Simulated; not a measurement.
# F_N in AlN (F-43m), charge +1, part 2 of 2

Wanted: the geometry of F_N at charge +1 in AlN (F-43m), and the states that it brings. We take a cell of 54 host atoms with 1 N taken out and 1 F put in.

Plane-wave PAW DFT, r2SCAN and PBEsol; relaxation and single points of a defect supercell at fixed charge in a uniform background.

So far: The starting structure; Geometry, r2SCAN.

## (2) Geometry, r2SCAN (continued)

Level of this step: plane-wave PAW DFT, r2SCAN; relaxation of all atoms of a defect supercell at fixed charge in a uniform background.

Relaxation path:

```csv
step,energy less that of the first step (eV),largest force component (eV/Å)
1,0.0000,3.3794
2,-2.0388,1.7578
3,-2.8809,0.7682
4,-3.0252,0.6387
5,-3.0692,0.3241
6,-3.0905,0.1655
7,-3.0977,0.0646
8,-3.0985,0.0505
9,-3.0988,0.0095
```

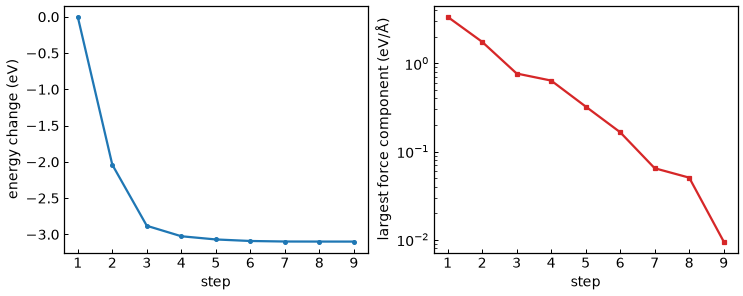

Energy and largest force along the relaxation.

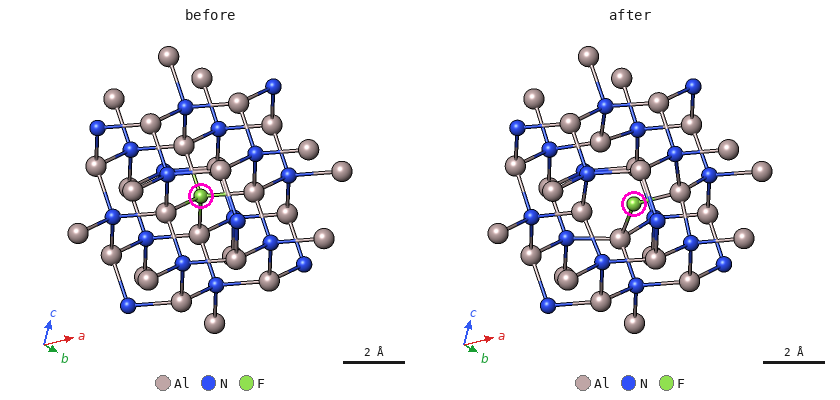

Before and after: the atoms that start within 5 Å of the centre. F28, which moves most, is ringed if it is among them.

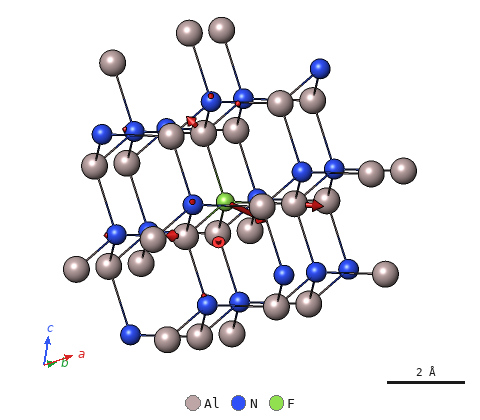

Displacements in the relaxation from the typed sites near the centre, exaggerated, the mean shift taken out; the longest in the cell stands for 0.54 Å.

The atoms that moved most (Å, from the sites as typed, ahead of the random displacement, the mean shift of all atoms taken out):

```
atom      dx      dy      dz  length
 F28   0.027   0.026   0.541   0.543
Al33   0.110  -0.107   0.147   0.212
Al45  -0.107   0.109   0.146   0.211
Al27  -0.048  -0.047  -0.166   0.179
Al29   0.037   0.038  -0.165   0.174
 N30  -0.034  -0.034  -0.032   0.058
 N26   0.030   0.030  -0.032   0.053
 N24  -0.021   0.030  -0.034   0.050
```

The largest force component ends at 0.0095 eV/Å, within the tolerance of 0.02 eV/Å. The energy fell by 3.10 eV, counted from the randomly displaced start.

Neighbours of F28 at the end:

| atom | distance (Å) |
| --- | --- |
| Al33 | 1.836 |
| Al45 | 1.836 |
| Al29 | 2.381 |
| Al27 | 2.442 |
| N46 | 2.738 |
| N34 | 2.738 |
| N32 | 2.771 |
| N44 | 2.771 |

## (3) Single point

The relaxed structure is kept and the sampling changed to a 2×2×2 shifted mesh. This run also reports how far each state near the gap is spread, and the spin density at the nuclei.

The sampling is now a 2×2×2 shifted mesh.

qp1_M1.point/input.yaml reads:

```yaml
crystal:
  checkpoint: "../qp1_M1.relax.run"
  host: checkpoint
total_charge: 1
basis:
  ecutwfc: 500
  xc_grid: 2
hamiltonian:
  xc: r2scan
kpoints:
  mp_grid: { grid: [2, 2, 2], shift: [0.5, 0.5, 0.5] }
magnetization:
  spin_polarized: true
  initial_magnetization: 1
  spin_locking: { lock_magnetization: hard }
scf:
  occupations: { method: fermi_dirac, width: 0.01 }
  max_iter: 80
output:
  forces: true
  eigenvalues: true
  charged_corrections:
    epsilon: 4.64
    static_epsilon: 8.52
    defect_position: [0.416667, 0.416667, 0.416667]
  eigenstates: { localisation: true }
  populations: true
  efg: {}
checkpoint:
  read: "../qp1_M1.relax.run"
  write: "../qp1_M1.point.run"
  compress: false
  write_wavefunctions: false
  write_every: 100000
```

Started as:

```
$ dft run input.yaml --threads 4 --pin off --max-ram 7536MiB --backend cpu --events-out ev --progress --plain --runs-dir out
```

Numbers of over 12 decimals in the logs are rounded to 6 here.

What it wrote:

```text
[...]
crystal.checkpoint: the structure is that of <dir>, a `relax` run, at its step 9: its result, under r2scan at a charge of 1 e; 54 atoms read, 0 with a starting moment; crystal.structure_sha256 for this input is
[...]
Crystal: 54 atoms, lattice volume = 563.217 Å³
Basis set: ecut = 500 eV, 14331 PW (Γ), exchange–correlation on 144×144×144 points (8 copies of the dense FFT grid, shifted against one another)
Bands: 163, of which v1, the nominal top of the filled ones, is band 109 counted from 1 (108 counted from 0)
Symmetry: 1 space group operations
[...]
k-points: 4 of 8 (time reversal used)
[...]
Stability of the state it starts from, as read at its close in the collinear treatment: not read, because the mixer in use, unlike msr1, does not test its closes by its own steps (another_mixer); its run was given moments
Starting moments: Σ|m| = 1 μB on 54 of 54 sites; this step starts from the density that it was given
[...]
SCF iter  10: F=-25497.762009 eV  HF=-25497.762009 eV  |F-HF|=1.31e-9  |Δ(HF+E_count)|=   6.72e-9  Δρ=8.61e-7 (↑8.61e-7 ↓8.47e-7)  dr2=1.19e-8  dr2_τ=1.61e-10  dr2_m=2.07e-10  M=1.000 μB ∫|m|=1.065 μB  ethr=2.18e-11  ⟨swp⟩=3.0  Hψ=2648  notcnv=0
SCF 1 converged in 10 iterations: F = -25497.762009 eV  dr2 = 1.19e-8
[...]
this state was not tested for a lower state beside it, because the mixer in use, unlike msr1, does not test its closes by its own steps (another_mixer; see scf.mixing.algorithm and scf.lower_state_search)
SCF converged after 10 iterations
Magnetization: 1.0000 μB (109.0000 up, 108.0000 down)
Absolute magnetization: 1.0710 μB (∫|ρ↑−ρ↓|, with the PAW one-centre terms)
[...]
Per-site moments (μB) at R_I (Å): [(0.000219061, 0.778903), (-0.000173058, 0.778279), (0.000626035, 0.778279), [... 51 left out ...]
Free energy (F): -25497.762009 eV
[...]
Internal energy: -25497.762009 eV  (E = F + TS)
E sigma→0 (E₀):  -25497.762009 eV
Fermi energy:    10.317133 (↑ 10.360677, ↓ 8.762854) eV
[...]
--- Forces (eV/Å), atoms counted from 1 ---
  atom   1  Al     0.03240813     0.03171778     0.04158732
  atom   2  N     -0.03543661    -0.03506768    -0.04812360
  [... 13 atoms left out ...]
  atom  16  N     -0.05868971    -0.02946505     0.00258217
  [... 9 atoms left out ...]
  atom  26  N     -0.01117450    -0.01213965     0.00791457
  atom  27  Al     0.09308160     0.08498464    -0.08400261
  atom  28  F     -0.02446782    -0.02336374    -0.06549091
  atom  29  Al    -0.03476271    -0.04306078    -0.02556395
  atom  30  N     -0.02663747    -0.02771425    -0.00423840
  [... 2 atoms left out ...]
  atom  33  Al     0.07466725     0.00641766     0.05594461
  [... 6 atoms left out ...]
  atom  40  N     -0.02802178    -0.05992442    -0.00063659
  [... 3 atoms left out ...]
  atom  44  N     -0.01930814    -0.04013006    -0.05459349
  atom  45  Al     0.00873581     0.07250948     0.06489082
  [... 9 atoms left out ...]
  max |Σ_I F_I| component: 4.36e-2 eV/Å
--- PAW observables at the nuclei: V_zz in 10²¹ V/m², potentials from the cell's mean, atoms counted from 1 ---
  [... 30 lines on atoms farther from the defect left out ...]
  atom  16  N  V_zz =    +0.610977   η = 0.9739   by run symmetry: allowed
            electrostatic potential = -516.331645 V   contact ρ = 1409.132881 e/Å³   contact ρ_s (e/Å³): all electrons +0.037047, valence +0.042186
  [... 18 lines on atoms farther from the defect left out ...]
  atom  26  N  V_zz =    +0.959325   η = 0.5316   by run symmetry: allowed
[...]
atom  27  Al V_zz =    +5.121428   η = 0.2532   by run symmetry: allowed
[...]
atom  28  F  V_zz =    +7.970920   η = 0.1858   by run symmetry: allowed
[...]
atom  29  Al V_zz =    +5.259243   η = 0.2689   by run symmetry: allowed
[...]
atom  30  N  V_zz =    +0.907377   η = 0.5443   by run symmetry: allowed
[...]
atom  33  Al V_zz =    +6.074200   η = 0.1100   by run symmetry: allowed
[...]
atom  40  N  V_zz =    +0.613610   η = 0.9634   by run symmetry: allowed
[...]
atom  44  N  V_zz =    -0.595221   η = 0.9833   by run symmetry: allowed
[...]
atom  45  Al V_zz =    +6.076853   η = 0.1084   by run symmetry: allowed
[...]
--- Charged-cell corrections in eV (Makov–Payne, q = +1.000 e, ε = 4.640 of the electrons, 8.520 with the ions) ---
[...]
E_corr1          = +0.542689  (monopole, q²α_M/2εL)
  F Makov-Payne    = n/a  (the rows are of the electrons' constant alone; dft place-levels tells what screens the charge)
[...]
--- Band table (eV; the first three rows and the last of 8) ---
[...]
[... further k-points left out ...]
--- Löwdin populations: 54 sites ---
  site symbol       q [e]    m [muB]
     0     Al      1.8616     0.0012
     1      N      6.0472     0.0001
  [... 13 atoms left out ...]
    15      N      6.0472     0.0052
  [... 9 atoms left out ...]
    25      N      6.0366     0.0060
    26     Al      2.0029     0.2950
    27      F      7.4289     0.0505
    28     Al      1.9896     0.2781
    29      N      6.0370     0.0053
  [... 2 atoms left out ...]
    32     Al      1.7949     0.0221
  [... 6 atoms left out ...]
    39      N      6.0472     0.0053
  [... 3 atoms left out ...]
    43      N      6.0632     0.0058
    44     Al      1.7951     0.0222
  [... 9 atoms left out ...]
  spilling = 0.008301 (of n_electrons = 217.000000)
```

Run time: 1.8 min. Hardware: 4 threads of Arm Neoverse V1, shared host; peak memory 3 GiB.

In the SCF lines HF is the Harris–Foulkes energy and dr2 the Hartree energy of the density residual, in eV; the loop may stop once dr2 is under the threshold and the program's other checks hold. Hψ counts applications of the Hamiltonian.

Under r2SCAN at a 2×2×2 shifted mesh the largest force component on this structure is 0.10 eV/Å.

From eigenstates.tsv, first k-point; energies on the run's zero. The participation number counts the atoms that a state is spread over, of 54; bands count from 0.

```csv
spin,band,energy (eV),occupation,participation,largest share on,share
down,102,6.325,1.00,28.2,N8,0.07
down,103,6.341,1.00,30.0,N30,0.06
down,104,6.418,1.00,30.3,N50,0.05
down,105,6.421,1.00,30.3,N18,0.05
down,106,6.649,1.00,25.8,N52,0.06
down,107,6.666,1.00,24.8,N48,0.07
down,108,10.869,0.00,15.0,F28,0.14
down,109,11.738,0.00,46.2,Al33,0.04
down,110,11.841,0.00,47.2,Al3,0.04
down,111,11.884,0.00,45.6,Al29,0.05
down,112,12.253,0.00,42.0,Al29,0.07
up,103,6.326,1.00,29.7,N30,0.06
up,104,6.409,1.00,30.0,N50,0.05
up,105,6.411,1.00,29.5,N48,0.05
up,106,6.641,1.00,25.6,N52,0.06
up,107,6.658,1.00,24.6,N48,0.07
up,108,9.557,1.00,8.9,Al27,0.20
up,109,11.655,0.00,46.8,Al33,0.04
up,110,11.783,0.00,46.1,Al29,0.04
up,111,11.821,0.00,47.5,Al3,0.04
up,112,12.080,0.00,43.8,Al29,0.06
up,113,12.393,0.00,44.0,Al29,0.06
```

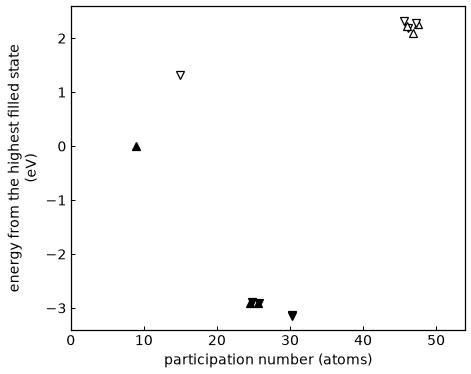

States next to the filling edge at the first k-point: energy against spread. Filled marks are occupied, open marks empty; triangles up and down are the spins.

Under r2SCAN at the first k-point of a 2×2×2 shifted mesh, the highest filled state is spin up, spread over 9 of 54 atoms, and the lowest empty one, 1.31 eV above it, is spin down, spread over 15 of 54 atoms.

Löwdin populations of the atoms near the centre, and their excess over far atoms of the same element, which can also hold differences between inequivalent host sites (the log counts sites from 0):

```csv
atom,distance from the centre (Å),electrons,excess
F28,0.55,7.429,-
Al29,2.03,1.990,0.126
Al27,2.04,2.003,0.140
Al45,2.11,1.795,-0.068
Al33,2.11,1.795,-0.068
N26,3.04,6.037,-0.016
N30,3.04,6.037,-0.016
N40,3.07,6.047,-0.005
```

The largest moments in the atoms' spheres: F28 0.06, N22 0.04, N10 0.04, N24 0.03, N12 0.03, Al27 0.03 μB.

Isotropic hyperfine couplings from the contact spin densities (Fermi contact term with core polarisation, no dipolar part), the largest:

```csv
atom,isotope,distance from the centre (Å),contact spin density (e/Å³),A (MHz)
F28,19F,0.55,2.95,1838.6
Al27,27Al,2.04,1.43,247.8
Al29,27Al,2.03,1.34,231.2
N22,14N,3.13,0.390,18.7
N10,14N,3.13,0.389,18.6
N24,14N,3.13,0.368,17.6
N12,14N,3.13,0.367,17.6
Al21,27Al,4.76,0.0924,16.0
Al9,27Al,4.76,0.0924,16.0
Al19,27Al,4.76,0.0892,15.4
```

## (4) Single point, PBEsol

PBEsol on the same structure is run to see how far the result rests on the functional, though not on the errors that semilocal functionals share. This run also reports how far each state near the gap is spread, and the spin density at the nuclei.

qp1_M1.pbesol/input.yaml, as its differences from qp1_M1.point/input.yaml of step 3:

```diff
@@ -5,6 +5,6 @@
 basis:
-  ecutwfc: 500
+  ecutwfc: 420
   xc_grid: 2
 hamiltonian:
-  xc: r2scan
+  xc: pbesol
 kpoints:
@@ -29,4 +29,3 @@
 checkpoint:
-  read: "../qp1_M1.relax.run"
-  write: "../qp1_M1.point.run"
+  write: "../qp1_M1.pbesol.run"
   compress: false
```

What it wrote:

```text
[...]
Crystal: 54 atoms, lattice volume = 563.217 Å³
Basis set: ecut = 420 eV, 10969 PW (Γ), exchange–correlation on 128×128×128 points (8 copies of the dense FFT grid, shifted against one another)
Bands: 163, of which v1, the nominal top of the filled ones, is band 109 counted from 1 (108 counted from 0)
Symmetry: 1 space group operations
[...]
k-points: 4 of 8 (time reversal used)
[...]
Starting moments: Σ|m| = 1 μB on 54 of 54 sites
[...]
SCF iter   1: F=—  HF=-24941.903025 eV  |F-HF|=—  |Δ(HF+E_count)|=         —  Δρ=8.48e-2 (↑8.34e-2 ↓8.48e-2)  dr2=2.14e2  dr2_m=6.54e-3  M=1.000 μB ∫|m|=1.000 μB  β_m=0.30  ethr=3.10e-3  ⟨swp⟩=5.5  Hψ=5230  notcnv=0  defer=242
[...]
atom  45  Al V_zz =    +5.986341   η = 0.1130   by run symmetry: allowed
[...]
E_corr1          = +0.542689  (monopole, q²α_M/2εL)
[...]
--- Band table (eV; the first three rows and the last of 8) ---
[...]
[... further k-points left out ...]
--- Löwdin populations: 54 sites ---
  site symbol       q [e]    m [muB]
     0     Al      1.9359     0.0025
     1      N      5.9770     0.0000
  [... 13 atoms left out ...]
    15      N      5.9785     0.0050
  [... 9 atoms left out ...]
    25      N      5.9670     0.0065
    26     Al      2.0538     0.2695
    27      F      7.3939     0.0514
    28     Al      2.0439     0.2561
    29      N      5.9672     0.0060
  [... 2 atoms left out ...]
    32     Al      1.8756     0.0332
  [... 6 atoms left out ...]
    39      N      5.9785     0.0050
  [... 3 atoms left out ...]
    43      N      5.9946     0.0060
    44     Al      1.8758     0.0333
  [... 9 atoms left out ...]
  spilling = 0.007658 (of n_electrons = 217.000000)
[key lines of the parts left out:]
SCF converged after 12 iterations
Magnetization: 1.0000 μB (109.0000 up, 108.0000 down)
Free energy (F): -24886.787316 eV
Fermi energy:    9.983000 (↑ 10.080968, ↓ 8.523007) eV
```

Wall time 77 s (4 threads); peak memory 2.2 GiB; 4.8 min of CPU time.

Under PBEsol at a 2×2×2 shifted mesh the largest force component on this structure is 0.44 eV/Å, so it isn't at rest in these settings.

Under PBEsol at the first k-point of a 2×2×2 shifted mesh, the highest filled state is spin up, spread over 10 of 54 atoms, and the lowest empty one, 0.71 eV above it, is spin down, spread over 14 of 54 atoms.

The largest moments in the atoms' spheres: F28 0.05, Al27 0.03, N22 0.03, N10 0.03, Al29 0.03, N24 0.03 μB.

Isotropic hyperfine couplings from the contact spin densities (Fermi contact term with core polarisation, no dipolar part), the largest:

```
atom  isotope  distance from the centre (Å)  contact spin density (e/Å³)  A (MHz)
 F28      19F                          0.55                         2.88   1794.0
Al27     27Al                          2.04                         1.16    199.9
Al29     27Al                          2.03                         1.10    190.6
 Al9     27Al                          4.76                       0.0853     14.7
Al21     27Al                          4.76                       0.0853     14.7
```

From the caveats of place-levels on the r2SCAN run of this state at a 2×2×2 shifted mesh, each cut to its opening words:

- charge +1 (1 μB): it parts from the run at its places by a charge that spreads by about 1.6 Å along one vector (1.3 Å or more is wide), by its potential at epsilon 4.64, taken [...]
- charge +1 (1 μB): its alignment with the host at atomic sites is doubtful: the mean over the far sites moves by -0.1060 eV from their farther parts to their nearer, more than [...]
- charge +1 (1 μB): flagged: stability check not made

## (5) Results

| Property | Result |
| --- | --- |
| charge | +1 |
| total moment | 1.00 μB, locked in the input |
| energy gained in the first finished relaxation of this state as set up | 3.10 eV, from the randomly displaced start |
| largest displacement from the ideal sites (r2SCAN) | 0.54 Å |
| neighbours of F28 (r2SCAN) | Al 1.84, Al 1.84, Al 2.38, Al 2.44, N 2.74, N 2.74, N 2.77, N 2.77 Å |
| move of F28 off its site | 0.54 Å |
| highest filled state at the first k-point (r2SCAN, 2×2×2 shifted mesh) | spin up, spread over 9 of 54 atoms |
| lowest empty state at the first k-point (r2SCAN, 2×2×2 shifted mesh) | 1.31 eV above it, spin down, spread over 15 of 54 atoms |
| largest contact hyperfine coupling (r2SCAN, 2×2×2 shifted mesh) | 1839 MHz (19F, F28) |
| highest filled state at the first k-point (PBEsol, 2×2×2 shifted mesh) | spin up, spread over 10 of 54 atoms |
| lowest empty state at the first k-point (PBEsol, 2×2×2 shifted mesh) | 0.71 eV above it, spin down, spread over 14 of 54 atoms |

**Reading.** At charge +1 the cell relaxes by 3.10 eV from its start (a figure that depends in part on that start) in its first finished relaxation; after the last one (r2SCAN) atoms stand up to 0.54 Å from the ideal sites; at the first k-point (r2SCAN, 2×2×2 shifted mesh) the highest filled state is spread over 9 of 54 atoms and the lowest empty one lies 1.31 eV above it. place-levels (r2SCAN) holds charge +1 at 1 μB, and puts (+2/+1) at 3.21 eV and (+1/0) at 3.24 eV above the valence top, with a gap of 3.93 eV. The energy fell by 3.099 eV from the randomly displaced start; against the sites as typed, F28 ends farthest off, by 0.54 Å, once the mean shift is taken out. Against a neutral run at the same places, place-levels reads the difference in charge as wide (1.63 Å where it is widest against the cell, wide from 1.31 Å); the carrier so read can be that of either run. Limits (r2SCAN results): r2SCAN makes the gap too small and tends to spread out bound carriers.

[Logs are printed without paths, hosts, clocks, repeated set-up lines and the standing remarks that a program may print on its own settings, such as how far it seeks lower states.]

[Hosts, paths, dates, database ids (printed as entryN), source tags and the programs' standing remarks are cut or masked in the printed files.]

[A defect's name tells the site on which it was built; relaxed atoms can leave that site.]

[For some hosts the program warned that the k-mesh of the response run may be too coarse for force constants and the static dielectric constant; such warnings are not shown here.]
